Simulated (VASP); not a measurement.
# Electron bands of SnPt

SnPt (space group P6₃/mmc, No. 194), with a = 4.101 Å and c = 5.441 Å. These bands were computed with PBEsol and spin–orbit coupling in VASP (7 × 7 × 5 k-points). Zero is the Fermi level.

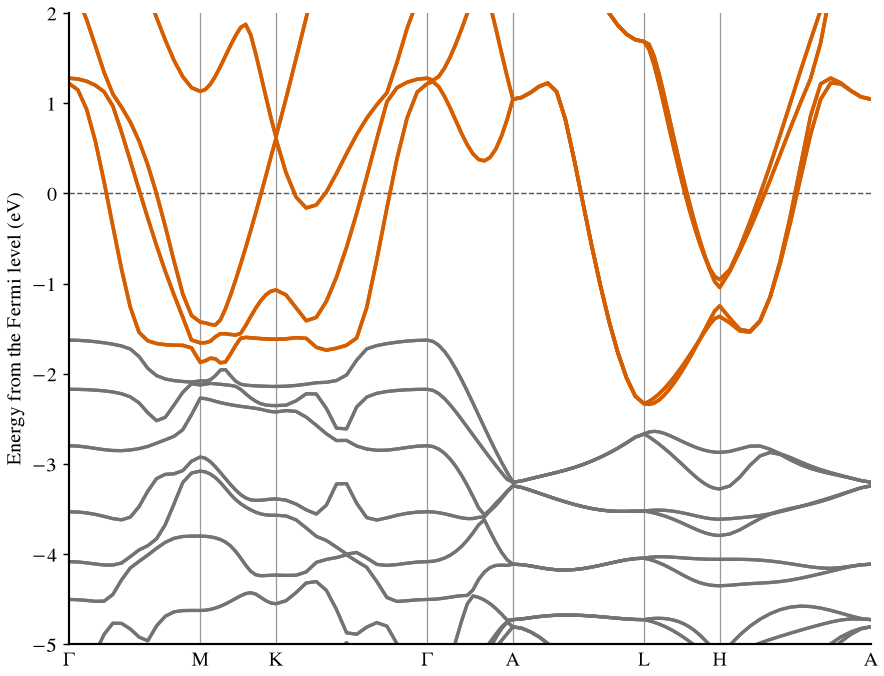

Four bands cross the Fermi level on these lines, each for both spins, so there is no gap. The lowest of them runs from −2.34 eV between L and H (about 7 % of the way from L) to 1.24 eV between Γ and A (about 7 % of the way from Γ). Another, higher up, runs from −2.33 eV at L to 2.30 eV between A and Γ (about 40 % of the way from A).

The run (VASP, SCF and bands, PBEsol, spin-orbit, SnPt, 4 atoms, k-mesh 7×7×5, cutoff 400 eV) took 3.3 min on 4 MPI ranks of Intel Xeon Platinum 8259CL at 2.50GHz (Skylake/Cascade Lake), shared host.
